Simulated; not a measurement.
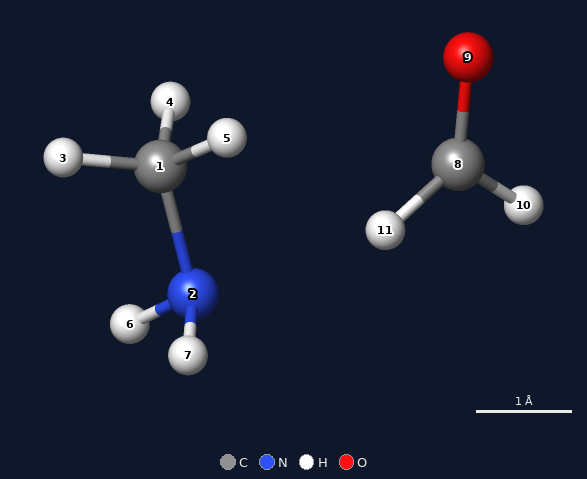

The input geometry (ball-and-stick view, seen at a tilt; atoms are numbered from 1 in the order of the input). Bond lengths as drawn: C–H 1.09 to 1.11 Å, C–N 1.46 Å, C–O 1.20 Å and H–N 1.02 Å.

**Geometry relaxation, with input and output: C2H7NO (part 1 of 2)**

- system: C2H7NO
- method: RKS PBE-D4/def2-SVP

Figures and captions count atoms from 1; the log counts them from 0 in places.

### Input
```yaml
crystal:
  periodic: [false, false, false]
  atoms:
    - {symbol: C, position_ang: [0.549400, -0.202100, -1.297100]}
    - {symbol: N, position_ang: [-0.783800, 0.312800, -1.014500]}
    - {symbol: H, position_ang: [0.713200, -0.472700, -2.349700]}
    - {symbol: H, position_ang: [0.717900, -1.086100, -0.682500]}
    - {symbol: H, position_ang: [1.280900, 0.554500, -1.016400]}
    - {symbol: H, position_ang: [-1.483300, -0.362800, -1.306200]}
    - {symbol: H, position_ang: [-0.945300, 1.161500, -1.549000]}
    - {symbol: C, position_ang: [-0.016200, 0.015200, 2.299200]}
    - {symbol: O, position_ang: [1.155400, -0.203400, 2.395900]}
    - {symbol: H, position_ang: [-0.684500, 0.035600, 3.180100]}
    - {symbol: H, position_ang: [-0.503700, 0.247300, 1.340300]}
basis:
  gaussian: {orbitals: def2-SVP}
hamiltonian: {xc: pbe, dispersion: d4}
relax: {f_tol: 0.03, max_steps: 250}
```

Run on 4 threads of Arm Neoverse V1, 23 GiB of memory available, shared host.

Command:
```bash
dft run in.yaml --threads 4 --pin off --events-out ev --progress --plain --max-ram 9574MiB
```

### Output
```
Functional definition: PBE
  name "PBE"
  cite "Perdew, Burke & Ernzerhof, Phys. Rev. Lett. 77, 3865 (1996) doi:10.1103/PhysRevLett.77.3865"
  parent pbe
  parameter kappa = 0.804
  parameter beta = 0.06672455060314922
  exchange = pbe_x(kappa = kappa, mu = beta*pi^2/3)
  correlation = pbe_c(beta = beta)
1037 factors; their error is unknown
mean field evaluation 1: about -5702.5314 eV, gradient 6.8e1 eV
mean field evaluation 2: about -5680.8542 eV, gradient 1.2e2 eV
mean field evaluation 4: about -5712.5456 eV, gradient 1.1e1 eV
mean field evaluation 8: about -5712.7590 eV, gradient 2.5e-1 eV
mean field evaluation 16: about -5712.7121 eV, gradient 1.1e-4 eV
mean field -5712.71214557 eV, -209.9382991342 hartree, gradient 6.7e-6 eV, S^2 0.000000; 0 other end points of the search recorded, 0 dependent functions left out
the calculation of the forces begins
reference -5712.71217809 eV, -209.9383003296 hartree; 17, 17 occupied and 74, 74 virtual orbitals, 1037 factors
relax step   1: F+E_penalty+E_count = -5712.83364192 eV  Δ(F+E_penalty+E_count) = +0.000e0 eV  max|allowed force component| = 1.676e0 eV/Å  Δτ_max = 0.0000 Å  (28 SCF iters, accepted)
these checks for a lower state are left out or cut short: starts, cluster_reference, orbital_swaps, neighbouring_geometries, increment
1037 factors; their error is unknown
mean field -5712.30254992 eV, -209.9232467719 hartree, gradient 1.8e-5 eV, S^2 0.000000; 0 other end points of the search recorded, 0 dependent functions left out
[... from here on the field's lines of each further geometry are left out, up to the last ...]
relax step   2: F+E_penalty+E_count = -5712.42428137 eV  Δ(F+E_penalty+E_count) = +4.094e-1 eV  max|allowed force component| = 4.158e0 eV/Å  Δτ_max = 0.1950 Å  (35 SCF iters, rejected (line search))
relax step   3: F+E_penalty+E_count = -5712.79410140 eV  Δ(F+E_penalty+E_count) = +3.954e-2 eV  max|allowed force component| = 1.709e0 eV/Å  Δτ_max = 0.0950 Å  (30 SCF iters, rejected (line search))
relax step   4: F+E_penalty+E_count = -5712.87434267 eV  Δ(F+E_penalty+E_count) = -4.070e-2 eV  max|allowed force component| = 1.001e0 eV/Å  Δτ_max = 0.0475 Å  (29 SCF iters, accepted)
relax step   5: F+E_penalty+E_count = -5712.91373263 eV  Δ(F+E_penalty+E_count) = -3.939e-2 eV  max|allowed force component| = 6.792e-1 eV/Å  Δτ_max = 0.0958 Å  (30 SCF iters, accepted)
relax step   6: F+E_penalty+E_count = -5712.91904503 eV  Δ(F+E_penalty+E_count) = -5.312e-3 eV  max|allowed force component| = 6.488e-1 eV/Å  Δτ_max = 0.0600 Å  (30 SCF iters, accepted)
relax step   7: F+E_penalty+E_count = -5712.93113232 eV  Δ(F+E_penalty+E_count) = -1.209e-2 eV  max|allowed force component| = 9.721e-2 eV/Å  Δτ_max = 0.1217 Å  (29 SCF iters, accepted)
relax step   8: F+E_penalty+E_count = -5712.93880124 eV  Δ(F+E_penalty+E_count) = -7.669e-3 eV  max|allowed force component| = 7.780e-2 eV/Å  Δτ_max = 0.2000 Å  (36 SCF iters, accepted)
relax step   9: F+E_penalty+E_count = -5712.91806707 eV  Δ(F+E_penalty+E_count) = +2.073e-2 eV  max|allowed force component| = 1.213e0 eV/Å  Δτ_max = 0.1951 Å  (34 SCF iters, rejected (line search))
relax step  10: F+E_penalty+E_count = -5712.94252974 eV  Δ(F+E_penalty+E_count) = -3.728e-3 eV  max|allowed force component| = 7.199e-2 eV/Å  Δτ_max = 0.0717 Å  (29 SCF iters, accepted)
relax step  11: F+E_penalty+E_count = -5712.94597003 eV  Δ(F+E_penalty+E_count) = -3.440e-3 eV  max|allowed force component| = 3.409e-1 eV/Å  Δτ_max = 0.0991 Å  (29 SCF iters, accepted)
relax step  12: F+E_penalty+E_count = -5712.89709293 eV  Δ(F+E_penalty+E_count) = +4.888e-2 eV  max|allowed force component| = 1.532e0 eV/Å  Δτ_max = 0.1466 Å  (35 SCF iters, rejected (line search))
relax step  13: F+E_penalty+E_count = -5712.95111033 eV  Δ(F+E_penalty+E_count) = -5.140e-3 eV  max|allowed force component| = 1.310e-1 eV/Å  Δτ_max = 0.0733 Å  (31 SCF iters, accepted)
relax step  14: F+E_penalty+E_count = -5712.95198352 eV  Δ(F+E_penalty+E_count) = -8.732e-4 eV  max|allowed force component| = 1.628e-1 eV/Å  Δτ_max = 0.0279 Å  (29 SCF iters, accepted)
relax step  15: F+E_penalty+E_count = -5712.95627443 eV  Δ(F+E_penalty+E_count) = -4.291e-3 eV  max|allowed force component| = 6.654e-2 eV/Å  Δτ_max = 0.1125 Å  (28 SCF iters, accepted)
relax step  16: F+E_penalty+E_count = -5712.95704332 eV  Δ(F+E_penalty+E_count) = -7.689e-4 eV  max|allowed force component| = 1.023e-1 eV/Å  Δτ_max = 0.0274 Å  (31 SCF iters, accepted)
relax step  17: F+E_penalty+E_count = -5712.95535706 eV  Δ(F+E_penalty+E_count) = +1.686e-3 eV  max|allowed force component| = 4.104e-1 eV/Å  Δτ_max = 0.1245 Å  (28 SCF iters, rejected (line search))
relax step  18: F+E_penalty+E_count = -5712.95835400 eV  Δ(F+E_penalty+E_count) = -1.311e-3 eV  max|allowed force component| = 3.450e-2 eV/Å  Δτ_max = 0.0622 Å  (31 SCF iters, accepted)
relax step  19: F+E_penalty+E_count = -5712.95846591 eV  Δ(F+E_penalty+E_count) = -1.119e-4 eV  max|allowed force component| = 1.252e-1 eV/Å  Δτ_max = 0.0389 Å  (30 SCF iters, accepted)
relax step  20: F+E_penalty+E_count = -5712.95809938 eV  Δ(F+E_penalty+E_count) = +3.665e-4 eV  max|allowed force component| = 2.318e-1 eV/Å  Δτ_max = 0.0468 Å  (31 SCF iters, rejected (line search))
relax step  21: F+E_penalty+E_count = -5712.95907789 eV  Δ(F+E_penalty+E_count) = -6.120e-4 eV  max|allowed force component| = 7.904e-2 eV/Å  Δτ_max = 0.0234 Å  (31 SCF iters, accepted)
the calculation of the forces begins
reference -5712.83123341 eV, -209.9426755319 hartree; 17, 17 occupied and 74, 74 virtual orbitals, 1037 factors
relax step  22: F+E_penalty+E_count = -5712.95940299 eV  Δ(F+E_penalty+E_count) = -3.251e-4 eV  max|allowed force component| = 1.458e-2 eV/Å  Δτ_max = 0.0240 Å  (31 SCF iters, accepted)
```

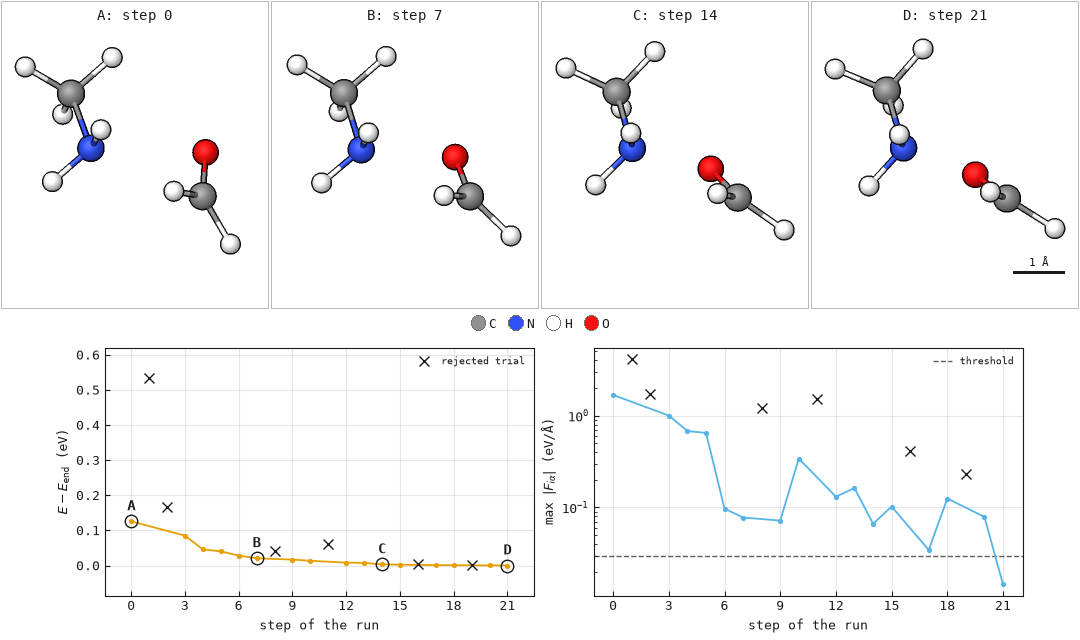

Frames of the relaxation (ball-and-stick view, seen at a tilt) above the curves, on which the letters mark them (the first geometry is step 0 here and step 1 in the log).

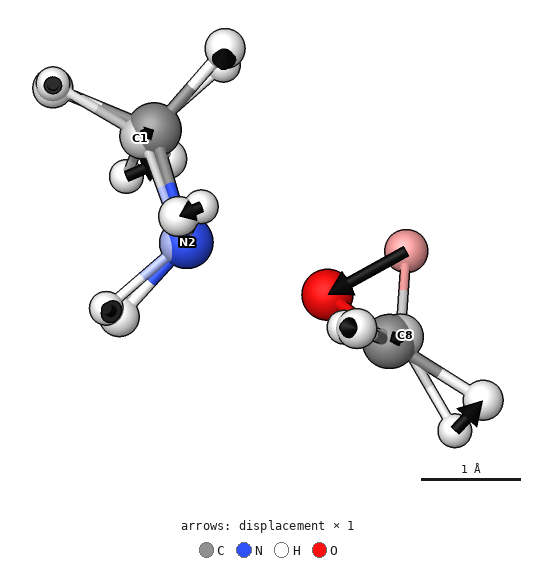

Start (faint) and end (solid) with the displacements as black arrows, at true length (ball-and-stick view, seen at a tilt). The two geometries are laid on each other by the best rigid fit. The largest move after the best rigid fit is that of O9, 0.92 Å. Largest moves by element: O 0.92 Å, H 0.45 Å, C 0.13 Å, N 0.05 Å. Among the contacts that change: C8–H11 1.100 → 1.130 Å, C8–H10 1.106 → 1.134 Å, C1–H3 1.099 → 1.119 Å, C1–H4 1.090 → 1.109 Å. The energy falls by 0.126 eV in 21 geometry steps. The largest force component goes from 1.7 to 0.015 eV/Å. The line search rejected the trial steps at points 1, 2, 8, 11, 16, 19 (counted from 0) and went back. (Atoms are counted from 1 in the order of the input.)

```
1037 factors; their error is unknown
mean field -5712.83120136 eV, -209.9426743539 hartree, gradient 2.6e-5 eV, S^2 0.000000; 1 other end points of the search recorded, 0 dependent functions left out
the calculation of the forces begins
reference -5712.83123341 eV, -209.9426755319 hartree; 17, 17 occupied and 74, 74 virtual orbitals, 1037 factors
Total energy: -5712.95943504 eV, -209.9473868547 hartree
Atom 0 at     0.613087    -0.082518    -1.250851 Å, force    -0.002651    -0.010381     0.010551 eV/Å
Atom 1 at    -0.760836     0.340733    -0.973632 Å, force     0.014584     0.001636    -0.008448 eV/Å
Atom 2 at     0.781916    -0.584166    -2.236190 Å, force    -0.007868    -0.000353     0.001859 eV/Å
Atom 3 at     0.949232    -0.770479    -0.448567 Å, force     0.004056     0.004128    -0.006633 eV/Å
Atom 4 at     1.286122     0.799039    -1.214159 Å, force    -0.000144     0.004385     0.002463 eV/Å
Atom 5 at    -1.394923    -0.465954    -1.041692 Å, force    -0.000021    -0.002045     0.001284 eV/Å
Atom 6 at    -1.083046     1.003519    -1.690346 Å, force    -0.007629     0.003935    -0.006101 eV/Å
Atom 7 at    -0.103028    -0.054279     2.212849 Å, force     0.003006     0.004185    -0.005346 eV/Å
Atom 8 at     0.715452    -0.939156     2.060841 Å, force    -0.003439    -0.000204     0.002587 eV/Å
Atom 9 at    -0.396345     0.306984     3.247400 Å, force    -0.001581    -0.003159     0.004515 eV/Å
Atom 10 at    -0.607633     0.446076     1.334448 Å, force     0.001688    -0.002127     0.003268 eV/Å
Dipole moment:    -0.330923     0.209313    -0.302304 e Å
```

### Trajectory as extended XYZ (Å, eV, eV/Å), 19 of the 22 frames kept, from step=1 to step=22
```
11
Properties=species:S:1:pos:R:3:forces:R:3 step=1 energy=-5712.83364
C     0.5494   -0.2021   -1.2971   -0.7010   0.1989  -0.0570
N    -0.7838    0.3128   -1.0145    0.2612   0.0342   0.5369
H     0.7132   -0.4727   -2.3497    0.2576  -0.1900  -0.5425
H     0.7179   -1.0861   -0.6825    0.2919  -0.4947   0.3454
H     1.2809    0.5545   -1.0164    0.5526   0.3219   0.1935
H    -1.4833   -0.3628   -1.3062   -0.4285  -0.2578  -0.1771
H    -0.9453    1.1615   -1.5490   -0.2004   0.3781  -0.2563
C    -0.0162    0.0152    2.2992   -0.7336   0.3581  -0.0273
O     1.1554   -0.2034    2.3959    1.6765  -0.4070   0.0860
H    -0.6845    0.0356    3.1801   -0.5441  -0.0642   0.7951
H    -0.5037    0.2473    1.3403   -0.4321   0.1224  -0.8966
11
Properties=species:S:1:pos:R:3:forces:R:3 step=2 energy=-5712.42428 accepted=F
C     0.5497   -0.2027   -1.2962   -0.2811   0.0737  -0.0085
N    -0.7877    0.3127   -1.0030    0.1737  -0.1015   0.2118
H     0.7329   -0.4759   -2.3586    0.0778  -0.0457  -0.1687
H     0.7408   -1.0968   -0.6790    0.0975  -0.1326   0.1138
H     1.3005    0.5510   -1.0065    0.1720   0.0907   0.0686
H    -1.4986   -0.3622   -1.2987   -0.1313  -0.0595  -0.0820
H    -0.9603    1.1702   -1.5357   -0.0841   0.1063  -0.0638
C     0.0107    0.2076    2.3152    0.2751  -4.1581  -0.4899
O     1.1536   -0.2770    2.3551   -1.0888   1.6900   0.0702
H    -0.6948   -0.0190    3.1994    0.4039   1.1880   0.0796
H    -0.5467    0.1920    1.3081    0.3852   1.3487   0.2689
11
Properties=species:S:1:pos:R:3:forces:R:3 step=3 energy=-5712.79410 accepted=F
C     0.5497   -0.2026   -1.2970   -0.5517   0.1630  -0.0207
N    -0.7872    0.3138   -1.0073    0.1244  -0.0358   0.2189
H     0.7259   -0.4752   -2.3526    0.1505  -0.1195  -0.3930
H     0.7327   -1.0900   -0.6818    0.1760  -0.3488   0.2570
H     1.2922    0.5495   -1.0119    0.3740   0.2518   0.1418
H    -1.4958   -0.3639   -1.3032   -0.1379  -0.0297  -0.0786
H    -0.9555    1.1697   -1.5444   -0.1057   0.0833  -0.0714
C    -0.0045    0.1091    2.3072   -0.0882  -1.7090  -0.2120
O     1.1565   -0.2396    2.3769    0.3115   0.5001   0.0479
H    -0.6897    0.0091    3.1885   -0.1514   0.5298   0.5249
H    -0.5244    0.2199    1.3258   -0.1015   0.7148  -0.4149
11
Properties=species:S:1:pos:R:3:forces:R:3 step=5 energy=-5712.91373
C     0.5637   -0.2050   -1.2857   -0.4222   0.1263   0.0346
N    -0.7757    0.3037   -0.9734    0.0287  -0.0237  -0.0413
H     0.7410   -0.4665   -2.3481    0.0611  -0.0643  -0.2837
H     0.7665   -1.1011   -0.6810    0.0848  -0.2215   0.1765
H     1.3134    0.5439   -0.9949    0.2329   0.1895   0.1065
H    -1.4906   -0.3750   -1.2745    0.0566   0.1229  -0.0060
H    -0.9573    1.1701   -1.5014   -0.0318  -0.1327   0.0408
C    -0.0453    0.0394    2.2622    0.6792  -0.2375   0.0527
O     1.1421   -0.2458    2.2597   -0.5133   0.1344  -0.0414
H    -0.6489    0.0576    3.2109   -0.0813   0.0183   0.3108
H    -0.6088    0.2784    1.3264   -0.0947   0.0883  -0.3496
```

Cost: the run behind this (11 atoms in its input) took 18 s on 4 threads of Arm Neoverse V1. The machine was shared with other jobs. The program was a development build.
